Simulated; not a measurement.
# SnPb₂O₄: crystal structure

SnPb₂O₄ (space group P4₂/mbc, No. 135); a = 8.804 Å and c = 6.347 Å. Cell and atoms were relaxed with r²SCAN.

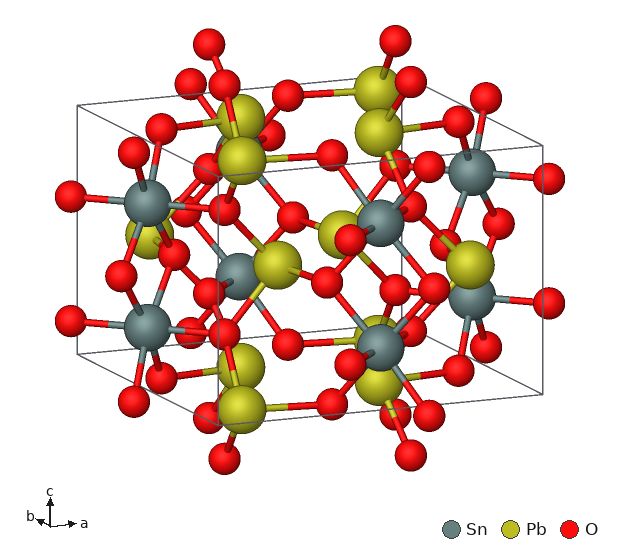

The frame is the conventional cell. Atoms beyond the cell are drawn where they complete the neighbours of those inside.

## Exercises

1. By how many O atoms is Sn surrounded, and in which shape?
2. How many O atoms surround each Pb, and how far away?

## Answers

1. Six O, at the corners of a distorted octahedron, 2.05–2.10 Å away.
2. Three O, 2.21–2.32 Å away.

Run time: 99 s on 4 threads of Arm Neoverse V2, shared host (cell relaxation, r2SCAN, SnPb2O4, 28 atoms, k-mesh 3×3×4, cutoff 500 eV).
